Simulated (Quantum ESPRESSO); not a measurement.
# Infrared spectrum of CaF₂ from first principles

Fluorite (CaF₂), cubic, space group Fm3̄m (No. 225); a = 5.504 Å. Zone-centre modes computed with PBE in Quantum ESPRESSO (a plane-wave cutoff of 1143 eV and 6 × 6 × 6 k-points), at the computed lattice constants. Each line is drawn with a width of 10 cm⁻¹, chosen for the plot; the lines are those of transverse modes, and the longitudinal ones of polar modes lie higher.

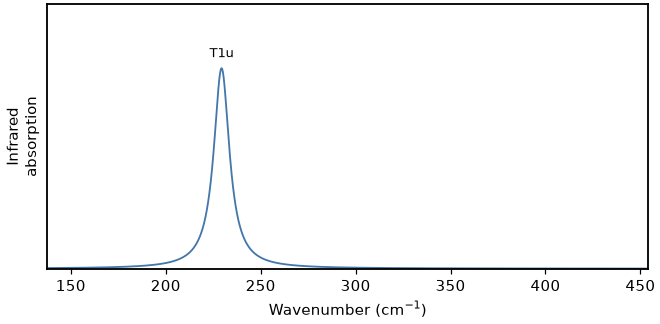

**At which wavenumber is the strongest infrared line?** 229.4 cm⁻¹.

**How many lines does the infrared spectrum show, counting those above 3 % of the strongest?** One, although there are 6 optical modes at the zone centre.

| frequency (cm⁻¹) | modes | symmetry | infrared (strongest = 100) |
| --- | --- | --- | --- |
| 229.4 | 3 | T1u | 100 |
| 306.5 | 3 | T2g | 0 |

Wall times in the study that this comes from, which may hold more runs than are used here (PBE, CaF2, 3 atoms, k-mesh 6×6×6, cutoff 84 Ry), on shared hosts:

| program | run | hardware | wall time |
| --- | --- | --- | --- |
| Quantum ESPRESSO's pw.x | SCF | 4 MPI ranks of Arm Neoverse V1 | 7.2 s |
| Quantum ESPRESSO's ph.x | phonons by linear response | 4 MPI ranks of Arm Neoverse V1 | 2.5 min |
| Quantum ESPRESSO's dynmat.x | zone-centre modes, IR and Raman | 1 thread of Arm Neoverse V1 | 0.44 s |

Each time is that of one step. Some steps read the files of earlier runs, which need not all be listed here.

[This study's Quantum ESPRESSO runs used version 7.5.]
